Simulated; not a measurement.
# C₄H₆O: a spread of methods and bases, part 2 of 2

Gaussian basis; the settings change from run to run. The steps go on from the part before.

### 7 r2SCAN0/def2-SVP

Set apart from the defaults: charge +1, multiplicity 2.

in.yaml reads:

```yaml
crystal:
  periodic: [false, false, false]
  atoms:
    - {symbol: C, position_ang: [-1.033494, 1.938472, -0.696258]}
    - {symbol: C, position_ang: [-0.431463, 0.916404, -0.511276]}
    - {symbol: C, position_ang: [0.297039, -0.336924, -0.313020]}
    - {symbol: C, position_ang: [0.650083, -0.562832, 1.143886]}
    - {symbol: O, position_ang: [-0.462628, -1.453882, -0.741103]}
    - {symbol: H, position_ang: [-1.569790, 2.844395, -0.853483]}
    - {symbol: H, position_ang: [1.227942, -0.273269, -0.896490]}
    - {symbol: H, position_ang: [1.191222, -1.505162, 1.241008]}
    - {symbol: H, position_ang: [-0.259424, -0.613500, 1.743594]}
    - {symbol: H, position_ang: [1.276093, 0.249113, 1.515564]}
    - {symbol: H, position_ang: [-0.820180, -1.259714, -1.611821]}
basis:
  gaussian: {orbitals: def2-SVP}
total_charge: 1
magnetization: {spin_polarized: true, initial_magnetization: 1}
hamiltonian: {xc: {name: r2SCAN0}}
output: {forces: true}
```

The run is started by

```console
> dft run in.yaml --threads 4 --pin off --events-out ev --progress --plain --max-ram 10444MiB
```

Standard output, shortened:

```text
Functional definition: r2SCAN0
  name "r2SCAN0"
  cite "Bursch, Neugebauer, Ehlert & Grimme, J. Chem. Phys. 156, 134105 (2022) doi:10.1063/5.0086040"
  cite "Furness, Kaplan, Ning, Perdew & Sun, J. Phys. Chem. Lett. 11, 8208 (2020) doi:10.1021/acs.jpclett.0c02405"
  cite "Furness, Kaplan, Ning, Perdew & Sun, J. Phys. Chem. Lett. 11, 9248 (2020) doi:10.1021/acs.jpclett.0c03077"
  parent r2scan
[...]
1023 factors; integrals over basis functions are off by at most 1.3e-3 eV
[...]
mean field -6271.37820762 eV, -230.4688982371 hartree, gradient 1.4e-5 eV, S^2 0.759470; 4 other end points of the search recorded, 0 dependent functions left out
[...]
reference -6271.37821527 eV, -230.4688985184 hartree; 19, 18 occupied and 81, 82 virtual orbitals, 1023 factors
Total energy: -6271.37821527 eV, -230.4688985184 hartree
Atom 0 at    -1.033494     1.938472    -0.696258 Å, force    -1.294412     2.273447    -0.443407 eV/Å
Atom 1 at    -0.431463     0.916404    -0.511276 Å, force     2.342529    -3.512433     0.278024 eV/Å
Atom 2 at     0.297039    -0.336924    -0.313020 Å, force    -2.786029    -0.424081     0.257017 eV/Å
Atom 3 at     0.650083    -0.562832     1.143886 Å, force     0.551073     0.129360     0.680707 eV/Å
Atom 4 at    -0.462628    -1.453882    -0.741103 Å, force     1.316240     1.175802     0.140512 eV/Å
Atom 5 at    -1.569790     2.844395    -0.853483 Å, force    -0.315447     0.538519    -0.042606 eV/Å
Atom 6 at     1.227942    -0.273269    -0.896490 Å, force     0.614347     0.021525    -0.359216 eV/Å
Atom 7 at     1.191222    -1.505162     1.241008 Å, force     0.060859    -0.094922    -0.163246 eV/Å
Atom 8 at    -0.259424    -0.613500     1.743594 Å, force    -0.162140     0.014872    -0.069193 eV/Å
Atom 9 at     1.276093     0.249113     1.515564 Å, force     0.094167     0.050002     0.044603 eV/Å
Atom 10 at    -0.820180    -1.259714    -1.611821 Å, force    -0.421187    -0.172090    -0.323196 eV/Å
Dipole moment:    -0.093044     0.611531    -0.386617 e Å
```

Wall time 6.5 s (4 threads of Arm Neoverse V1, shared host).

Largest force 4.231 eV/Å, ⟨S²⟩ 0.759.

### 8 wB97M-V/def2-SVPD

Options: high accuracy.

Changes to in.yaml since step 7:

```diff
@@ -15,6 +15,4 @@
 basis:
-  gaussian: {orbitals: def2-SVP}
-total_charge: 1
-magnetization: {spin_polarized: true, initial_magnetization: 1}
-hamiltonian: {xc: {name: r2SCAN0}}
-output: {forces: true}
+  gaussian: {orbitals: def2-SVPD}
+hamiltonian: {xc: {name: wB97M-V}}
+accuracy: high
```

The command is unchanged.

Standard output, shortened:

```text
Functional definition: wB97M-V
  name "wB97M-V"
  cite "Mardirossian & Head-Gordon, J. Chem. Phys. 144, 214110 (2016) doi:10.1063/1.4952647"
  cite "Becke, J. Chem. Phys. 107, 8554 (1997) doi:10.1063/1.475007"
  cite "Vydrov & Van Voorhis, J. Chem. Phys. 133, 244103 (2010) doi:10.1063/1.3521275"
  # Of w^i u^j: cxij and so on, Table III.
[...]
  gx(w, u) = 1 - cx + cx01*u + cx10*w
  gss(w, u) = css00 + css04*u^4 + css10*w + css20*w^2 + css43*w^4*u^3
  gos(w, u) = cos00 + cos10*w + (cos20 + cos21*u)*w^2 + (cos60 + cos61*u)*w^6
[...]
      + integral(e_c_pw_mod_opposite_spin*gos(b97_w_opposite, b97_u_opposite)) + vv10(b, c)
3026 factors; integrals over basis functions are off by at most 3.3e-9 eV
535 factors; integrals over basis functions are off by at most 1.6e-9 eV
[...]
mean field -6283.71043044 eV, -230.9220990669 hartree, gradient 2.9e-8 eV, S^2 0.000000; 0 other end points of the search recorded, 0 dependent functions left out
reference -6283.71043629 eV, -230.9220992818 hartree; 19, 19 occupied and 132, 132 virtual orbitals, 3026 factors
Total energy: -6283.71043629 eV, -230.9220992818 hartree
```

It took 29 s on 4 threads of Arm Neoverse V1, shared host; peak memory 1.1 GiB.

### 9 PBE0-DH/cc-pVTZ

Changes to in.yaml since step 8:

```diff
@@ -15,4 +15,4 @@
 basis:
-  gaussian: {orbitals: def2-SVPD}
-hamiltonian: {xc: {name: wB97M-V}}
-accuracy: high
+  gaussian: {orbitals: cc-pVTZ}
+hamiltonian: {xc: {name: PBE0-DH}}
+output: {forces: true}
```

Launched as before.

Standard output, shortened:

```text
Functional definition: PBE0-DH
  name "PBE0-DH"
  cite "Brémond & Adamo, J. Chem. Phys. 135, 024106 (2011) doi:10.1063/1.3604569"
  cite "Perdew, Burke & Ernzerhof, Phys. Rev. Lett. 77, 3865 (1996) doi:10.1103/PhysRevLett.77.3865"
[...]
1340 factors; integrals over basis functions are off by at most 1.0e-3 eV
[...]
mean field -6281.99238171 eV, -230.8589619405 hartree, gradient 9.4e-7 eV, S^2 0.000000; 0 other end points of the search recorded, 0 dependent functions left out
5 core orbitals not correlated: weight in the atoms' cores, before any rotation towards them, 1.000 or more for the frozen orbitals, at most 0.000 for the correlated occupied ones
reference -6281.99239988 eV, -230.8589626080 hartree; 14, 14 occupied and 215, 215 virtual orbitals, 1340 factors
second order -29.67763211 eV of doubles, -0.00000000 eV of singles
[...]
Atom 1 at    -0.431463     0.916404    -0.511276 Å, force    -0.087288     0.136954    -0.015830 eV/Å
Atom 2 at     0.297039    -0.336924    -0.313020 Å, force     0.053549    -0.161766    -0.075052 eV/Å
Atom 3 at     0.650083    -0.562832     1.143886 Å, force    -0.009375    -0.014145     0.013071 eV/Å
Atom 4 at    -0.462628    -1.453882    -0.741103 Å, force     0.006084     0.244739    -0.181318 eV/Å
Atom 5 at    -1.569790     2.844395    -0.853483 Å, force     0.085355    -0.139304     0.025892 eV/Å
Atom 6 at     1.227942    -0.273269    -0.896490 Å, force    -0.154256    -0.008690     0.096768 eV/Å
Atom 7 at     1.191222    -1.505162     1.241008 Å, force    -0.074829     0.125723    -0.017648 eV/Å
Atom 8 at    -0.259424    -0.613500     1.743594 Å, force     0.117639     0.006501    -0.087787 eV/Å
Atom 9 at     1.276093     0.249113     1.515564 Å, force    -0.082535    -0.102305    -0.052783 eV/Å
Atom 10 at    -0.820180    -1.259714    -1.611821 Å, force     0.128035    -0.049298     0.289070 eV/Å
Dipole moment:     0.074949     0.191987    -0.136294 e Å
```

Run time: 11 s. Hardware: 4 threads of Arm Neoverse V1, shared host; peak memory 0.75 GiB.

Largest force 0.320 eV/Å, dipole 1.19 D.

### 10 PBE0-DH/def2-TZVP

Options: atoms shaken by 0.08 Å, relativity set to scalar, the search for lower states set to light.

in.yaml reads:

```yaml
crystal:
  periodic: [false, false, false]
  atoms:
    - {symbol: C, position_ang: [-0.897599, 2.081765, -0.767779]}
    - {symbol: C, position_ang: [-0.451031, 0.888808, -0.664758]}
    - {symbol: C, position_ang: [0.355238, -0.221898, -0.261620]}
    - {symbol: C, position_ang: [0.612602, -0.574712, 1.097608]}
    - {symbol: O, position_ang: [-0.482548, -1.462324, -0.560499]}
    - {symbol: H, position_ang: [-1.498757, 2.895869, -0.915801]}
    - {symbol: H, position_ang: [1.082194, -0.360837, -0.864814]}
    - {symbol: H, position_ang: [1.240530, -1.559165, 1.326702]}
    - {symbol: H, position_ang: [-0.293625, -0.671598, 1.919921]}
    - {symbol: H, position_ang: [1.249255, 0.292079, 1.518302]}
    - {symbol: H, position_ang: [-0.847053, -1.372061, -1.520326]}
basis:
  gaussian: {orbitals: def2-TZVP}
hamiltonian: {xc: {name: PBE0-DH}, pseudopotentials: {relativity: scalar}}
scf: {lower_state_search: light}
output: {forces: true}
```

Launched as before.

Standard output, shortened:

```text
Functional definition: PBE0-DH
  name "PBE0-DH"
  cite "Brémond & Adamo, J. Chem. Phys. 135, 024106 (2011) doi:10.1063/1.3604569"
  cite "Perdew, Burke & Ernzerhof, Phys. Rev. Lett. 77, 3865 (1996) doi:10.1103/PhysRevLett.77.3865"
[...]
1301 factors; integrals over basis functions are off by at most 1.0e-3 eV
[...]
mean field -6282.61151305 eV, -230.8817145974 hartree, gradient 6.4e-6 eV, S^2 0.000000; 0 other end points of the search recorded, 0 dependent functions left out
5 core orbitals not correlated: weight in the atoms' cores, before any rotation towards them, 1.000 or more for the frozen orbitals, at most 0.000 for the correlated occupied ones
reference -6282.61153311 eV, -230.8817153348 hartree; 14, 14 occupied and 172, 172 virtual orbitals, 1301 factors
second order -30.30658469 eV of doubles, -0.00000000 eV of singles
[...]
Atom 1 at    -0.451031     0.888808    -0.664758 Å, force    -1.756408     7.272211     0.611711 eV/Å
Atom 2 at     0.355238    -0.221898    -0.261620 Å, force    -7.595578    -3.478164     1.005548 eV/Å
Atom 3 at     0.612602    -0.574712     1.097608 Å, force     1.853240     0.596015     7.049313 eV/Å
Atom 4 at    -0.482548    -1.462324    -0.560499 Å, force    -0.921453     0.931752    -3.456317 eV/Å
Atom 5 at    -1.498757     2.895869    -0.915801 Å, force    -0.967621     1.611083    -0.346312 eV/Å
Atom 6 at     1.082194    -0.360837    -0.864814 Å, force     5.719398    -0.332140    -3.791152 eV/Å
Atom 7 at     1.240530    -1.559165     1.326702 Å, force    -1.363651     2.189184    -1.307208 eV/Å
Atom 8 at    -0.293625    -0.671598     1.919921 Å, force     1.922122     0.480659    -2.866060 eV/Å
Atom 9 at     1.249255     0.292079     1.518302 Å, force    -0.734634    -1.371307    -0.178674 eV/Å
Atom 10 at    -0.847053    -1.372061    -1.520326 Å, force     1.042434    -0.259176     2.721987 eV/Å
Dipole moment:     0.098548     0.233717    -0.131336 e Å
```

Wall time 8 s (4 threads of Arm Neoverse V1, shared host); peak memory 0.63 GiB.

Largest force 8.414 eV/Å, dipole 1.37 D.

### 11 All runs side by side

| level | charge | multiplicity | geometry | functions | energy (eV) | time |
| --- | --- | --- | --- | --- | --- | --- |
| BHLYP/aug-cc-pVDZ | 0 | 1 | relaxed | 169 | -6288.025 | 4.7 s |
| wB97M-V/aug-cc-pVTZ | -1 | 2 | relaxed | 368 | -6289.872 | 3.9 min |
| B3LYP5/6-31G* | 0 | 1 | relaxed, point charge | 87 | -6286.838 | 4.5 s |
| rPW86-PBE/aug-pcseg-2 | 0 | 1 | relaxed | 368 | -6307.034 | 10 s |
| PBE0/aug-cc-pVDZ | 0 | 1 | relaxed | 169 | -6284.260 | 2.5 s |
| r2SCAN0/def2-SVP | 1 | 2 | relaxed | 100 | -6271.378 | 6.5 s |
| wB97M-V/def2-SVPD | 0 | 1 | relaxed | 151 | -6283.710 | 29 s |
| PBE0-DH/cc-pVTZ | 0 | 1 | relaxed | 234 | -6285.702 | 11 s |
| PBE0-DH/def2-TZVP | 0 | 1 | shaken | 191 | -6286.400 | 8 s |

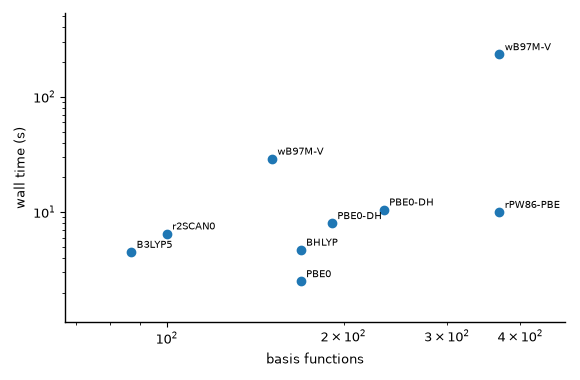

Wall time against the number of basis functions (shared host).

### 12 Summary of results

The summary covers parts 1 to 2.

| quantity | value |
| --- | --- |
| runs | 9 |
| quickest | PBE0/aug-cc-pVDZ, 2.5 s |
| slowest | wB97M-V/aug-cc-pVTZ, 3.9 min |
| spread of total energies, same state and geometry | 23.3 eV |
| dipole, same state and geometry | 1.19 to 1.29 D |

**Reading.** wB97M-V/aug-cc-pVTZ took 93 times as long as PBE0/aug-cc-pVDZ. The jobs differ in tasks and options as well as level. Total energies at one charge and spin differ by 23 eV between levels, so only differences within one level mean anything. At the PBE0-D4/def2-TZVP geometry and in the same state, the sound runs without point charges leave forces up to 1.06 eV/Å (PBE0/aug-cc-pVDZ), against 8.4 eV/Å where the atoms were moved. At that geometry and state the dipole changes by 9 % between the lowest and highest value.
